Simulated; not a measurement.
# SiC (Moissanite 3C, F-43m): energy less the reference against strain, fitted and tested on a withheld row

System: SiC (Moissanite 3C, F-43m), 1 C and 1 Si in the cell. From the study “SiC (Moissanite 3C, F-43m) under uniaxial strain along [110]”.

Method: DFT PBE, scalar-relativistic, plane waves, PAW; PAW set soft_1. Settings shared by all rows: cutoff 420 eV. Only the zone centre was solved, so an instability at another wavevector cannot show here.

Stress is positive in compression; energies are extrapolated to zero smearing, and E0 is that at rest; the edges not held and the atoms are relaxed in each cell.

Computed values, one withheld:

```csv
strain (%),energy less the reference (meV/atom)
-4,25.60
-3,14.12
-2,?
-1,1.51
0,0.00
1,1.45
2,5.68
3,12.52
4,21.82
```

Q: Fit the rows given and predict the energy less the reference at strain = -2 %.

**Law.** Counted from rest, the energy starts with the square of the strain, and a cubic term holds the first anharmonic part. In symbols, E = c2 x² + c3 x³, x in %, with energy less the reference in meV/atom.

**Fit.** Least squares on 7 rows gives c2 = 1.4814 and c3 = -0.029554.

```csv
strain (%),computed,fit,computed − fit
-4,25.60,25.594,0.006
-3,14.12,14.131,-0.011
-1,1.51,1.511,-0.001
1,1.45,1.452,-0.002
2,5.68,5.689,-0.009
3,12.52,12.535,-0.015
4,21.82,21.811,0.009
```

The cubic term is negative, so stretching costs less than compression of the same size.

**Prediction.** At strain = -2 % the law predicts 6.162 meV/atom. The computed value is 6.15 meV/atom, 0.012 below the prediction. The row lies between fitted rows, so this is an interpolation. The miss is 1.4 times the rms residual of the fit, 0.009.

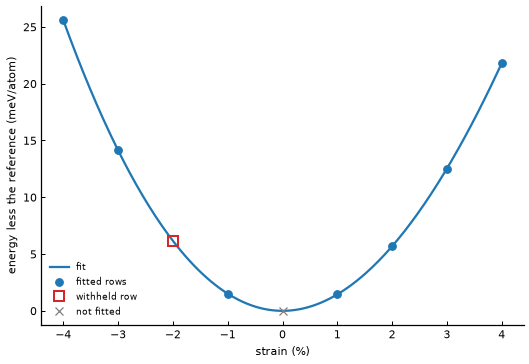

The rows, the fitted law and the withheld row.

Measured cost of this study's runs, whether or not they are used above (PBE, SiC, 2 atoms, cutoff 420 eV), all on 4 threads of Arm Neoverse V2, shared host:

| run | k-mesh | runs | wall time |
| --- | --- | --- | --- |
| cell relaxation | 10×10×10 | 1 | 1.9 s |
| cell relaxation | 12×12×12 | 9 | 0.94 to 10 s each |
| DFPT phonons | 12×12×12 | 9 | 6.9 to 8.6 s each |

[Logs are printed without paths, hosts, clocks, repeated set-up lines and the standing remarks that a program may print on its own settings, such as how far it seeks lower states.]

[Hosts, paths, dates, database ids (printed as entryN), source tags and the programs' standing remarks are cut or masked in the printed files.]
